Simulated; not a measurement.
**InH2Et (C2H7In): a spread of methods and bases**

Aim: run InH2Et (C2H7In) under a spread of inputs, and see what each costs and gives.

The runs use an electronic-structure code, Gaussian basis; the settings change from run to run.

2 further runs of the same task are left out: 2 set aside as unsound or not needed.

### 1 The molecule

The structure was relaxed beforehand with PBE-D4/def2-SVP. In takes a core potential in def2 sets; no spin-orbit term is included.

10 atoms, charge 0, spin multiplicity 1.

Atoms are counted from 1 here; the program's logs count them from 0.

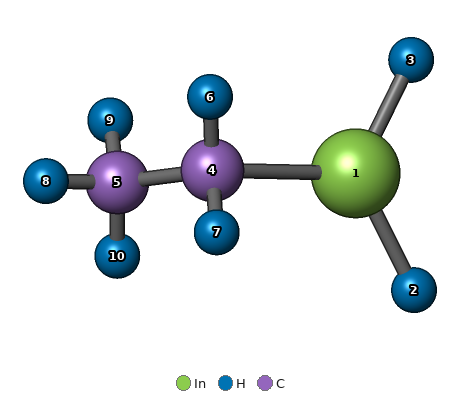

The structure; indium green, hydrogen blue, carbon purple; atoms are numbered from 1 in the order of the file.

### 2 B2PLYP/def2-mTZVP

This run has charge +1, multiplicity 2.

File in.yaml:

```yaml
crystal:
  periodic: [false, false, false]
  atoms:
    - {symbol: In, position_ang: [0.813681, 1.507852, 0.584736]}
    - {symbol: H, position_ang: [2.569943, 1.521507, 0.599071]}
    - {symbol: H, position_ang: [-0.039609, 3.041748, 0.529177]}
    - {symbol: C, position_ang: [-0.288160, -0.400250, 0.568236]}
    - {symbol: C, position_ang: [-0.474525, -0.963123, -0.848143]}
    - {symbol: H, position_ang: [-1.269404, -0.227984, 1.056813]}
    - {symbol: H, position_ang: [0.273779, -1.115396, 1.204414]}
    - {symbol: H, position_ang: [-1.027673, -1.928427, -0.836284]}
    - {symbol: H, position_ang: [-1.051936, -0.276390, -1.502827]}
    - {symbol: H, position_ang: [0.493914, -1.159526, -1.355213]}
basis:
  gaussian: {orbitals: def2-mTZVP}
total_charge: 1
magnetization: {spin_polarized: true, initial_magnetization: 1}
hamiltonian: {xc: {name: B2PLYP}}
scf: {omitted_lower_state_checks: [starts]}
output: {forces: true}
```

Command:

```console
$ dft run in.yaml --threads 4 --pin off --events-out ev --progress --plain --max-ram 3916MiB
```

Standard output, cut to the lines that bear on the results:

```text
Functional definition: B2PLYP
  name "B2PLYP"
  cite "Grimme, J. Chem. Phys. 124, 034108 (2006) doi:10.1063/1.2148954"
  cite "Becke, Phys. Rev. A 38, 3098 (1988) doi:10.1103/PhysRevA.38.3098"
  cite "Lee, Yang & Parr, Phys. Rev. B 37, 785 (1988) doi:10.1103/PhysRevB.37.785"
[...]
1043 factors; integrals over basis functions are off by at most 1.0e-3 eV
[...]
mean field -7338.78084314 eV, -269.6952215812 hartree, gradient 5.6e-6 eV, S^2 0.760489; 0 other end points of the search recorded, 0 dependent functions left out
6 core orbitals not correlated: weight in the atoms' cores, before any rotation towards them, 1.000 or more for the frozen orbitals, at most 0.000 for the correlated occupied ones
reference -7338.78101385 eV, -269.6952278547 hartree; 14, 13 occupied and 75, 76 virtual orbitals, 1043 factors
second order -12.52716887 eV of doubles, -0.00000000 eV of singles
[...]
Total energy: -7342.16334945 eV, -269.8195263952 hartree
Atom 0 at     0.813681     1.507852     0.584736 Å, force     1.395777     2.398721    -0.009900 eV/Å
Atom 1 at     2.569943     1.521507     0.599071 Å, force    -0.343760    -0.657552     0.015707 eV/Å
Atom 2 at    -0.039609     3.041748     0.529177 Å, force    -0.404487    -0.623474     0.015730 eV/Å
Atom 3 at    -0.288160    -0.400250     0.568236 Å, force    -2.322103    -4.070839    -0.246230 eV/Å
Atom 4 at    -0.474525    -0.963123    -0.848143 Å, force     0.893079     1.465698    -0.585379 eV/Å
Atom 5 at    -1.269404    -0.227984     1.056813 Å, force     0.642261     0.770694    -0.214261 eV/Å
Atom 6 at     0.273779    -1.115396     1.204414 Å, force     0.378183     0.927310    -0.236927 eV/Å
Atom 7 at    -1.027673    -1.928427    -0.836284 Å, force     0.163059     0.361234     0.460663 eV/Å
Atom 8 at    -1.051936    -0.276390    -1.502827 Å, force     0.165745    -0.494403     0.434787 eV/Å
Atom 9 at     0.493914    -1.159526    -1.355213 Å, force    -0.567756    -0.077390     0.365810 eV/Å
Dipole moment:    -0.334292    -0.584284    -0.035209 e Å
Checks for a lower state left out: starts
```

Run time: 7.5 s. Hardware: 4 threads of Arm Neoverse V1, shared host.

Largest force 4.693 eV/Å, ⟨S²⟩ 0.760.

### 3 PBEsol/def2-mTZVPP

Set apart from the defaults: D3(BJ) dispersion, the search for lower states set to full.

in.yaml: that of step 2 with these lines changed.

```diff
@@ -14,7 +14,5 @@
 basis:
-  gaussian: {orbitals: def2-mTZVP}
-total_charge: 1
-magnetization: {spin_polarized: true, initial_magnetization: 1}
-hamiltonian: {xc: {name: B2PLYP}}
-scf: {omitted_lower_state_checks: [starts]}
+  gaussian: {orbitals: def2-mTZVPP}
+hamiltonian: {xc: {name: PBEsol}, dispersion: d3bj}
+scf: {lower_state_search: full}
 output: {forces: true}
```

Same command.

Standard output, cut to the lines that bear on the results:

```text
Functional definition: PBEsol
  name "PBEsol"
  cite "Perdew et al., Phys. Rev. Lett. 100, 136406 (2008) doi:10.1103/PhysRevLett.100.136406"
  cite "Perdew, Burke & Ernzerhof, Phys. Rev. Lett. 77, 3865 (1996) doi:10.1103/PhysRevLett.77.3865"
  parent pbesol
[...]
1138 factors; their error is unknown
[...]
mean field -7342.29338111 eV, -269.8243049704 hartree, gradient 5.1e-5 eV, S^2 0.000000; 1 other end points of the search recorded, 0 dependent functions left out
[...]
reference -7342.29344804 eV, -269.8243074301 hartree; 20, 20 occupied and 89, 89 virtual orbitals, 1138 factors
Total energy: -7342.36022659 eV, -269.8267614968 hartree
Atom 0 at     0.813681     1.507852     0.584736 Å, force    -0.049613    -0.091195    -0.035502 eV/Å
Atom 1 at     2.569943     1.521507     0.599071 Å, force    -0.186097    -0.003968    -0.002485 eV/Å
Atom 2 at    -0.039609     3.041748     0.529177 Å, force     0.088991    -0.163774     0.008051 eV/Å
Atom 3 at    -0.288160    -0.400250     0.568236 Å, force     0.043080     0.088870     0.074095 eV/Å
Atom 4 at    -0.474525    -0.963123    -0.848143 Å, force     0.001810    -0.005703    -0.053132 eV/Å
Atom 5 at    -1.269404    -0.227984     1.056813 Å, force     0.167538    -0.043220    -0.109960 eV/Å
Atom 6 at     0.273779    -1.115396     1.204414 Å, force    -0.104029     0.112770    -0.134571 eV/Å
Atom 7 at    -1.027673    -1.928427    -0.836284 Å, force     0.096876     0.172732     0.022823 eV/Å
Atom 8 at    -1.051936    -0.276390    -1.502827 Å, force     0.101186    -0.108334     0.127300 eV/Å
Atom 9 at     0.493914    -1.159526    -1.355213 Å, force    -0.159742     0.041821     0.103380 eV/Å
Dipole moment:    -0.086977    -0.149057     0.008732 e Å
```

Run time: 1.3 s. Hardware: 4 threads of Arm Neoverse V1, shared host.

Largest force 0.205 eV/Å, dipole 0.83 D.

### 4 RPBE/def2-mTZVPP

Options: charge -1, multiplicity 2, D3(BJ) dispersion.

in.yaml: that of step 3 with these lines changed.

```diff
@@ -15,4 +15,5 @@
   gaussian: {orbitals: def2-mTZVPP}
-hamiltonian: {xc: {name: PBEsol}, dispersion: d3bj}
-scf: {lower_state_search: full}
-output: {forces: true}
+total_charge: -1
+magnetization: {spin_polarized: true, initial_magnetization: 1}
+hamiltonian: {xc: {name: RPBE}, dispersion: d3bj}
+scf: {omitted_lower_state_checks: [starts]}
```

Launched as before.

Standard output:

```text
Functional definition: RPBE
  name "RPBE"
  cite "Hammer, Hansen & Nørskov, Phys. Rev. B 59, 7413 (1999) doi:10.1103/PhysRevB.59.7413"
  cite "Perdew, Burke & Ernzerhof, Phys. Rev. Lett. 77, 3865 (1996) doi:10.1103/PhysRevLett.77.3865"
  parameter kappa = 0.804
  parameter beta = 0.06672455060314922
  exchange = rpbe_x(kappa = kappa, mu = beta*pi^2/3)
  correlation = pbe_c(beta = beta)
these checks for a lower state are left out or cut short: starts
1138 factors; their error is unknown
mean field evaluation 1: about -7359.8586 eV, gradient 2.8e1 eV
mean field evaluation 2: about -7353.2336 eV, gradient 4.4e1 eV
mean field evaluation 4: about -7363.8335 eV, gradient 1.8e0 eV
mean field evaluation 8: about -7363.8495 eV, gradient 5.0e-2 eV
mean field evaluation 16: about -7363.8282 eV, gradient 7.3e-5 eV
mean field -7363.82815868 eV, -270.6156934494 hartree, gradient 1.6e-5 eV, S^2 0.752522; 0 other end points of the search recorded, 0 dependent functions left out
reference -7363.82822029 eV, -270.6156957137 hartree; 21, 20 occupied and 88, 89 virtual orbitals, 1138 factors
Total energy: -7364.80420527 eV, -270.6515625000 hartree
Checks for a lower state left out: starts
```

Run time: 1.5 s. Hardware: 4 threads of Arm Neoverse V1, shared host.

⟨S²⟩ 0.753.

### 5 RPBE/def2-TZVP

Options: atoms shaken by 0.08 Å, D4 dispersion.

File in.yaml:

```yaml
crystal:
  periodic: [false, false, false]
  atoms:
    - {symbol: In, position_ang: [0.855197, 1.320389, 0.633808]}
    - {symbol: H, position_ang: [2.546260, 1.626390, 0.734839]}
    - {symbol: H, position_ang: [-0.095781, 3.086075, 0.556157]}
    - {symbol: C, position_ang: [-0.306173, -0.301090, 0.572509]}
    - {symbol: C, position_ang: [-0.465246, -1.094150, -0.757109]}
    - {symbol: H, position_ang: [-1.371307, -0.235770, 1.002890]}
    - {symbol: H, position_ang: [0.218569, -1.030773, 1.319521]}
    - {symbol: H, position_ang: [-1.005180, -2.061689, -0.723440]}
    - {symbol: H, position_ang: [-1.033739, -0.199320, -1.600080]}
    - {symbol: H, position_ang: [0.589245, -1.169675, -1.550178]}
basis:
  gaussian: {orbitals: def2-TZVP}
hamiltonian: {xc: {name: RPBE}, dispersion: d4}
output: {forces: true}
```

The command is unchanged.

Standard output, cut to the lines that bear on the results:

```text
Functional definition: RPBE
  name "RPBE"
  cite "Hammer, Hansen & Nørskov, Phys. Rev. B 59, 7413 (1999) doi:10.1103/PhysRevB.59.7413"
  cite "Perdew, Burke & Ernzerhof, Phys. Rev. Lett. 77, 3865 (1996) doi:10.1103/PhysRevLett.77.3865"
[...]
1056 factors; their error is unknown
[...]
mean field -7361.91427382 eV, -270.5453594780 hartree, gradient 2.3e-5 eV, S^2 0.000000; 0 other end points of the search recorded, 0 dependent functions left out
[...]
reference -7361.91433684 eV, -270.5453617942 hartree; 20, 20 occupied and 134, 134 virtual orbitals, 1056 factors
Total energy: -7362.52360465 eV, -270.5677519730 hartree
Atom 0 at     0.855197     1.320389     0.633808 Å, force     0.479732     4.006482    -0.168783 eV/Å
Atom 1 at     2.546260     1.626390     0.734839 Å, force     0.198561    -0.187686     0.019329 eV/Å
Atom 2 at    -0.095781     3.086075     0.556157 Å, force     0.644931    -1.245126     0.077019 eV/Å
Atom 3 at    -0.306173    -0.301090     0.572509 Å, force    -1.858009    -4.679875     1.170572 eV/Å
Atom 4 at    -0.465246    -1.094150    -0.757109 Å, force     1.397159     3.362740    -4.455354 eV/Å
Atom 5 at    -1.371307    -0.235770     1.002890 Å, force     1.302200     0.399925    -0.431335 eV/Å
Atom 6 at     0.218569    -1.030773     1.319521 Å, force    -0.691948     0.792556    -0.824696 eV/Å
Atom 7 at    -1.005180    -2.061689    -0.723440 Å, force     0.180481     0.496205    -0.104728 eV/Å
Atom 8 at    -1.033739    -0.199320    -1.600080 Å, force     0.762890    -2.685660     2.116142 eV/Å
Atom 9 at     0.589245    -1.169675    -1.550178 Å, force    -2.416000    -0.259560     2.601833 eV/Å
Dipole moment:     0.004024    -0.481372     0.068467 e Å
```

Wall time 1.4 s (4 threads of Arm Neoverse V1, shared host).

Largest force 5.754 eV/Å, dipole 2.34 D.

### 6 The runs in one table

```csv
level,charge,multiplicity,geometry,functions,energy (eV),time
B2PLYP/def2-mTZVP,1,2,relaxed,95,-7342.163,7.5 s
PBEsol/def2-mTZVPP,0,1,relaxed,109,-7342.360,1.3 s
RPBE/def2-mTZVPP,-1,2,relaxed,109,-7364.804,1.5 s
RPBE/def2-TZVP,0,1,shaken,154,-7362.524,1.4 s
```

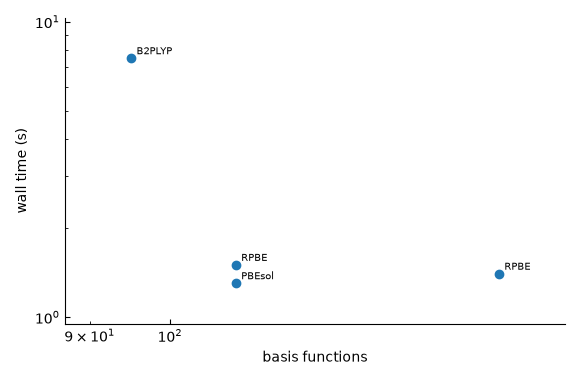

Wall time against the number of basis functions (shared host).

### 7 Outcome

```
quantity                      value
    runs                          4
quickest  PBEsol/def2-mTZVPP, 1.3 s
 slowest   B2PLYP/def2-mTZVP, 7.5 s
```

**Reading.** The runs differ in state or geometry as well as level, so their energies can't be set against each other. Run time spans a factor of 6, from PBEsol/def2-mTZVPP to B2PLYP/def2-mTZVP. The jobs differ in tasks and options as well as level. At the PBE-D4/def2-SVP geometry and in the same state, runs without warnings or point charges leave forces up to 0.21 eV/Å (PBEsol/def2-mTZVPP), against 5.8 eV/Å where the atoms were moved.
